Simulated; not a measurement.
# B₂H₅ (doublet): one geometry, many settings at distance B1–H4 along a hydrogen transfer = 1.392 Å

What do other methods and options give for B₂H₅ (doublet) at this geometry, and how long do they take?

Method: the settings change from run to run; program: unnamed code, Gaussian basis.

7 further runs of the same task are left out: 4 that didn't finish, 3 set aside as unsound or not needed.

**1. The system**

The geometry derives from fragments relaxed apart (PBE0/def2-TZVP) and kept rigid, so it is no stationary point. A hydrogen atom is moved between rigid fragments.

7 atoms, charge 0, spin multiplicity 2.

Atoms are counted from 1 here; the program's logs count them from 0.

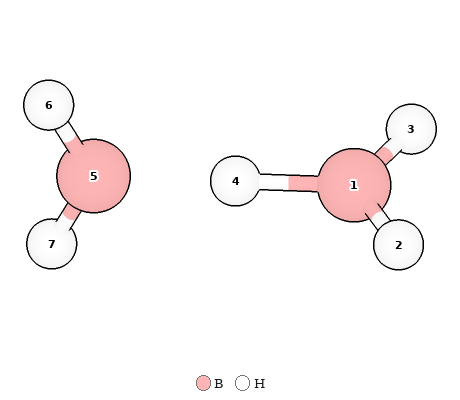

The geometry (boron pink, hydrogen white); atoms are numbered from 1 in the order of the file.

**2. BCCD(T) on ROHF/def2-SVP**

in.yaml

```yaml
crystal:
  periodic: [false, false, false]
  atoms:
    - {symbol: B, position_ang: [-1.517674, 0.000000, 0.000000]}
    - {symbol: H, position_ang: [-2.114407, 1.033571, 0.000000]}
    - {symbol: H, position_ang: [-2.114407, -1.033571, 0.000000]}
    - {symbol: H, position_ang: [-0.125674, 0.000000, 0.000000]}
    - {symbol: B, position_ang: [1.541326, 0.000000, 0.000000]}
    - {symbol: H, position_ang: [2.050399, 0.000000, 1.077008]}
    - {symbol: H, position_ang: [2.050399, 0.000000, -1.077008]}
basis:
  gaussian: {orbitals: def2-SVP}
magnetization: {spin_polarized: false, initial_magnetization: 1}
correlation: {method: bccd_t, electrons: outside_noble_gas}
scf: {omitted_lower_state_checks: [cluster_reference]}
```

Run with:

```bash
$ dft run in.yaml --threads 1 --pin off --events-out ev --progress --plain --max-ram 2393MiB
```

Output:

```text
Functional definition: HF
  name "HF"
  cite "Fock, Z. Phys. 61, 126 (1930) doi:10.1007/BF01340294"
  parent pbe
  exchange = exact_x
  correlation = 0
these checks for a lower state are left out or cut short: cluster_reference
551 factors; integrals over basis functions are off by at most 1.3e-3 eV
mean field evaluation 1: about -1415.4029 eV, gradient 1.2e1 eV
mean field evaluation 2: about -1415.4032 eV, gradient 1.2e1 eV
mean field evaluation 4: about -1416.4670 eV, gradient 6.4e-1 eV
mean field evaluation 8: about -1416.4784 eV, gradient 7.0e-3 eV
mean field evaluation 16: about -1416.3368 eV, gradient 1.1e-2 eV
mean field evaluation 32: about -1416.4017 eV, gradient 1.6e0 eV
mean field evaluation 64: about -1415.4067 eV, gradient 1.4e-4 eV
mean field -1416.47837275 eV, -52.0546200751 hartree, gradient 2.7e-6 eV, S^2 0.750000; 10 other end points of the search recorded, 0 dependent functions left out
2 core orbitals not correlated: weight in the atoms' cores, before any rotation towards them, 1.000 or more for the frozen orbitals, at most 0.000 for the correlated occupied ones
reference -1416.47837275 eV, -52.0546200751 hartree; 6, 5 occupied and 45, 46 virtual orbitals, 551 factors
second order -4.67279835 eV of doubles, -0.08060350 eV of singles
cycle   1  -5.63093130 eV  change   -8.7e-1 eV  update   6.2e-2
cycle   2  -5.91194687 eV  change   -2.8e-1 eV  update   2.3e-2
cycle   3  -5.92256684 eV  change   -1.1e-2 eV  update   7.8e-3
cycle   4  -5.92000718 eV  change    2.6e-3 eV  update   3.1e-3
cycle   5  -5.91878715 eV  change    1.2e-3 eV  update   1.3e-3
cycle   6  -5.91866794 eV  change    1.2e-4 eV  update   3.8e-4
cycle   7  -5.91872047 eV  change   -5.3e-5 eV  update   1.6e-4
cycle   8  -5.91870023 eV  change    2.0e-5 eV  update   6.1e-5
cycle   9  -5.91867326 eV  change    2.7e-5 eV  update   2.1e-5
cycle  10  -5.91867020 eV  change    3.1e-6 eV  update   7.3e-6
perturbative correction -0.10921203 eV, -0.0040134679 hartree
Total energy: -1422.50625497 eV, -52.2761406609 hartree
Checks for a lower state left out: cluster_reference
```

It took 1.9 s on 1 thread of Arm Neoverse V2, shared host.

From the report: correlation -6.0279 eV; largest double amplitude 0.05.

**3. MP2 on ROHF/STO-3G**

Changes to in.yaml since step 2:

```diff
@@ -11,5 +11,4 @@
 basis:
-  gaussian: {orbitals: def2-SVP}
+  gaussian: {orbitals: STO-3G}
 magnetization: {spin_polarized: false, initial_magnetization: 1}
-correlation: {method: bccd_t, electrons: outside_noble_gas}
-scf: {omitted_lower_state_checks: [cluster_reference]}
+correlation: {method: mp2, electrons: all}
```

Same command.

Output:

```text
Functional definition: HF
  name "HF"
  cite "Fock, Z. Phys. 61, 126 (1930) doi:10.1007/BF01340294"
  parent pbe
  exchange = exact_x
  correlation = 0
191 factors; integrals over basis functions are off by at most 4.2e-5 eV
mean field evaluation 1: about -1398.0393 eV, gradient 1.4e1 eV
mean field evaluation 2: about -1398.0653 eV, gradient 1.3e1 eV
mean field evaluation 4: about -1399.5030 eV, gradient 6.2e-1 eV
mean field evaluation 8: about -1399.5105 eV, gradient 3.1e-3 eV
mean field evaluation 16: about -1397.2070 eV, gradient 2.4e-3 eV
mean field evaluation 32: about -1399.4155 eV, gradient 3.3e0 eV
mean field -1399.51048472 eV, -51.4310616912 hartree, gradient 1.0e-6 eV, S^2 0.750000; 9 other end points of the search recorded, 0 dependent functions left out
mean field evaluation 64: about -1398.0247 eV, gradient 1.1e1 eV
mean field evaluation 96: about -1398.7943 eV, gradient 3.4e-2 eV
reference -1399.51048472 eV, -51.4310616912 hartree; 8, 7 occupied and 7, 8 virtual orbitals, 191 factors
second order -1.86793987 eV of doubles, -0.05742548 eV of singles
Total energy: -1401.43585007 eV, -51.5018175628 hartree
```

Run time: 0.15 s. Hardware: 1 thread of Arm Neoverse V2, shared host.

**4. MP2 on ROHF/cc-pVDZ**

Changes to in.yaml since step 3:

```diff
@@ -11,4 +11,5 @@
 basis:
-  gaussian: {orbitals: STO-3G}
+  gaussian: {orbitals: cc-pVDZ}
 magnetization: {spin_polarized: false, initial_magnetization: 1}
 correlation: {method: mp2, electrons: all}
+output: {forces: true}
```

Launched as before.

Output:

```text
Functional definition: HF
  name "HF"
  cite "Fock, Z. Phys. 61, 126 (1930) doi:10.1007/BF01340294"
  parent pbe
  exchange = exact_x
  correlation = 0
477 factors; integrals over basis functions are off by at most 1.5e-3 eV
mean field evaluation 1: about -1416.5582 eV, gradient 1.2e1 eV
mean field evaluation 2: about -1416.5576 eV, gradient 1.2e1 eV
mean field evaluation 4: about -1417.6325 eV, gradient 6.4e-1 eV
mean field evaluation 8: about -1417.6438 eV, gradient 7.0e-3 eV
mean field evaluation 16: about -1417.4511 eV, gradient 5.8e-6 eV
mean field evaluation 32: about -1416.8058 eV, gradient 2.1e0 eV
mean field -1417.64382078 eV, -52.0974495003 hartree, gradient 5.0e-6 eV, S^2 0.750000; 10 other end points of the search recorded, 0 dependent functions left out
mean field evaluation 64: about -1416.5677 eV, gradient 9.9e0 eV
mean field evaluation 96: about -1416.6304 eV, gradient 1.3e-1 eV
reference -1417.64382078 eV, -52.0974495003 hartree; 8, 7 occupied and 45, 46 virtual orbitals, 477 factors
second order -4.77623268 eV of doubles, -0.07991913 eV of singles
the calculation of the forces begins
Total energy: -1422.49997259 eV, -52.2759097876 hartree
Atom 0 at    -1.517674     0.000000     0.000000 Å, force     1.049149     0.000000    -0.000000 eV/Å
Atom 1 at    -2.114407     1.033571     0.000000 Å, force    -0.117284     0.318915     0.000000 eV/Å
Atom 2 at    -2.114407    -1.033571     0.000000 Å, force    -0.117284    -0.318915     0.000000 eV/Å
Atom 3 at    -0.125674     0.000000     0.000000 Å, force    -1.313870     0.000000     0.000000 eV/Å
Atom 4 at     1.541326     0.000000     0.000000 Å, force    -0.144718    -0.000000     0.000000 eV/Å
Atom 5 at     2.050399     0.000000     1.077008 Å, force     0.322003    -0.000000     0.190173 eV/Å
Atom 6 at     2.050399     0.000000    -1.077008 Å, force     0.322003    -0.000000    -0.190173 eV/Å
Dipole moment:     0.020945     0.000000    -0.000000 e Å
```

Run time: 1.4 s. Hardware: 1 thread of Arm Neoverse V2, shared host.

**5. MP2 on ROHF/def2-SVP**

Changes to in.yaml since step 4:

```diff
@@ -11,5 +11,5 @@
 basis:
-  gaussian: {orbitals: cc-pVDZ}
+  gaussian: {orbitals: def2-SVP}
 magnetization: {spin_polarized: false, initial_magnetization: 1}
-correlation: {method: mp2, electrons: all}
+correlation: {method: mp2, electrons: valence}
 output: {forces: true}
```

The command is unchanged.

Output:

```text
Functional definition: HF
  name "HF"
  cite "Fock, Z. Phys. 61, 126 (1930) doi:10.1007/BF01340294"
  parent pbe
  exchange = exact_x
  correlation = 0
551 factors; integrals over basis functions are off by at most 1.3e-3 eV
mean field evaluation 1: about -1415.4029 eV, gradient 1.2e1 eV
mean field evaluation 2: about -1415.4032 eV, gradient 1.2e1 eV
mean field evaluation 4: about -1416.4670 eV, gradient 6.4e-1 eV
mean field evaluation 8: about -1416.4784 eV, gradient 7.0e-3 eV
mean field evaluation 16: about -1416.3368 eV, gradient 1.1e-2 eV
mean field evaluation 32: about -1416.4017 eV, gradient 1.6e0 eV
mean field evaluation 64: about -1415.4067 eV, gradient 1.4e-4 eV
mean field -1416.47837275 eV, -52.0546200751 hartree, gradient 2.7e-6 eV, S^2 0.750000; 10 other end points of the search recorded, 0 dependent functions left out
mean field evaluation 96: about -1416.4469 eV, gradient 2.7e-2 eV
mean field evaluation 128: about -1416.4469 eV, gradient 2.1e-4 eV
2 core orbitals not correlated: weight in the atoms' cores, before any rotation towards them, 1.000 or more for the frozen orbitals, at most 0.000 for the correlated occupied ones
reference -1416.47837275 eV, -52.0546200751 hartree; 6, 5 occupied and 45, 46 virtual orbitals, 551 factors
second order -4.67279835 eV of doubles, -0.08060350 eV of singles
the calculation of the forces begins
Total energy: -1421.23177460 eV, -52.2293043711 hartree
Atom 0 at    -1.517674     0.000000     0.000000 Å, force     1.039425     0.000000     0.000000 eV/Å
Atom 1 at    -2.114407     1.033571     0.000000 Å, force    -0.088035     0.263878    -0.000000 eV/Å
Atom 2 at    -2.114407    -1.033571     0.000000 Å, force    -0.088035    -0.263878    -0.000000 eV/Å
Atom 3 at    -0.125674     0.000000     0.000000 Å, force    -1.393880    -0.000000     0.000000 eV/Å
Atom 4 at     1.541326     0.000000     0.000000 Å, force    -0.060794    -0.000000    -0.000000 eV/Å
Atom 5 at     2.050399     0.000000     1.077008 Å, force     0.295659     0.000000     0.128750 eV/Å
Atom 6 at     2.050399     0.000000    -1.077008 Å, force     0.295659     0.000000    -0.128750 eV/Å
Dipole moment:     0.023748     0.000000     0.000000 e Å
```

Run time: 1.4 s. Hardware: 1 thread of Arm Neoverse V2, shared host.

**6. CASSCF(3,2)/6-31G***

Changes to in.yaml since step 5:

```diff
@@ -11,5 +11,4 @@
 basis:
-  gaussian: {orbitals: def2-SVP}
+  gaussian: {orbitals: "6-31G*"}
 magnetization: {spin_polarized: false, initial_magnetization: 1}
-correlation: {method: mp2, electrons: valence}
-output: {forces: true}
+correlation: {active_space: {window: {electrons: 3, orbitals: 2}, states: [{multiplicity: 2, weights: [1, 1]}]}}
```

The command is unchanged.

Output:

```text
Functional definition: HF
  name "HF"
  cite "Fock, Z. Phys. 61, 126 (1930) doi:10.1007/BF01340294"
  parent pbe
  exchange = exact_x
  correlation = 0
754 factors; integrals over basis functions are off by at most 2.3e-7 eV
mean field evaluation 1: about -1416.4344 eV, gradient 1.2e1 eV
mean field evaluation 2: about -1416.4355 eV, gradient 1.2e1 eV
mean field evaluation 4: about -1417.5029 eV, gradient 6.7e-1 eV
mean field evaluation 8: about -1417.5147 eV, gradient 4.8e-4 eV
mean field evaluation 16: about -1416.2755 eV, gradient 1.3e-4 eV
mean field evaluation 32: about -1417.3819 eV, gradient 1.6e0 eV
mean field evaluation 64: about -1417.2550 eV, gradient 7.7e-5 eV
mean field -1417.51470121 eV, -52.0927044435 hartree, gradient 3.8e-6 eV, S^2 0.750000; 10 other end points of the search recorded, 0 dependent functions left out
reference -1417.51470121 eV, -52.0927044435 hartree; 8, 7 occupied and 32, 33 virtual orbitals, 754 factors
state -1417.34196782 eV, -52.0863566085 hartree
state -1409.27416971 eV, -51.7898704965 hartree
Total energy: -1413.30806876 eV, -51.9381135525 hartree
```

Wall time 1.1 s (1 thread of Arm Neoverse V2, shared host).

From the report: 2 determinants; active occupations (of the averaged states) 1.50, 1.50.

(Continued in part 2 of 2.)
